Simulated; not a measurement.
# RbMnF₃: how its magnetic order melts

RbMnF₃, cubic, space group Pm3̄m (No. 221); a = 4.232 Å. Exchange couplings were calculated with the PBEsol+U functional (a plane-wave cutoff of 420 eV and 4 × 8 × 8 k-points for the magnetic cell of 10 atoms), with U = 4 eV on Mn d, in the antiferromagnetic state. A classical Heisenberg model with these couplings (pairs out to 6.0 Å, 768 spins in a periodic cell) was then sampled by Monte Carlo. The order parameter is 1 when all spins follow the pattern of the state that the couplings come from.

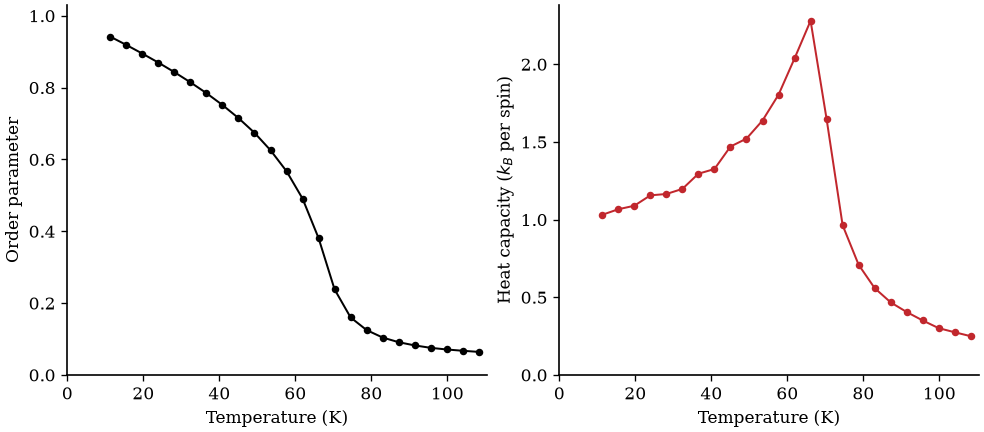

The heat capacity is highest at 66 K, and the order parameter falls through one half at 61 K. Mean-field theory with the same couplings gives 94 K, 42 % more: it leaves out fluctuations, and the small cell moves the peak down by a few per cent too. The measured Néel temperature is about 83.5 K (arXiv:2110.13026); the peak computed here lies 21 % below it. The cell is a computed one from the Materials Project, not a measured one.

Run time: 3.8 min on 8 threads of Arm Neoverse V2, shared host (SCF, exchange couplings and bands, from a saved state, PBEsol+U, spin-polarised, RbMnF3, 10 atoms, k-mesh 4×8×8, cutoff 420 eV). The earlier runs whose files it reads are not counted.
